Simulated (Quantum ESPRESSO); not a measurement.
# Infrared lines of TlCl

TlCl (space group Fm3̄m, No. 225), with a = 6.194 Å. The modes were computed with LDA in Quantum ESPRESSO, at the computed lattice constants. Each line is drawn with a width of 4 cm⁻¹, chosen for the plot; the lines are those of transverse modes, and the longitudinal ones of polar modes lie higher.

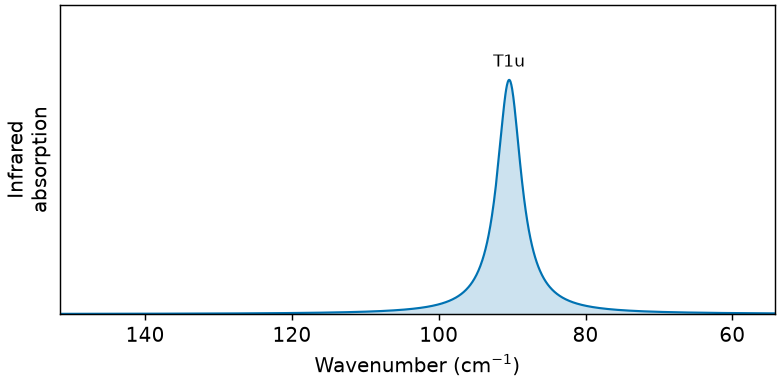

With two atoms in the primitive cell there are 3 optical modes. The two transverse ones lie at 90.4 cm⁻¹; the longitudinal one is lifted by its electric field.

This is not the usual form of TlCl, which has the space group Pm3̄m.

Wall times in the study that this comes from, which may hold more runs than are used here (LDA, TlCl, 2 atoms, k-mesh 6×6×6, cutoff 62 Ry), on shared hosts:

| program | run | hardware | wall time |
| --- | --- | --- | --- |
| Quantum ESPRESSO's pw.x | SCF | 2 MPI ranks of Intel Xeon 6975P-C (Granite Rapids) | 5.6 s |
| Quantum ESPRESSO's ph.x | phonons by linear response | 2 MPI ranks of Intel Xeon 6975P-C (Granite Rapids) | 5.1 min |
| Quantum ESPRESSO's dynmat.x | zone-centre modes, IR and Raman | 1 thread of Intel Xeon 6975P-C (Granite Rapids) | 0.58 s |

Each time is that of one step. Some steps read the files of earlier runs, which need not all be listed here.

[This study's Quantum ESPRESSO runs used a patched development version (8.0dev).]
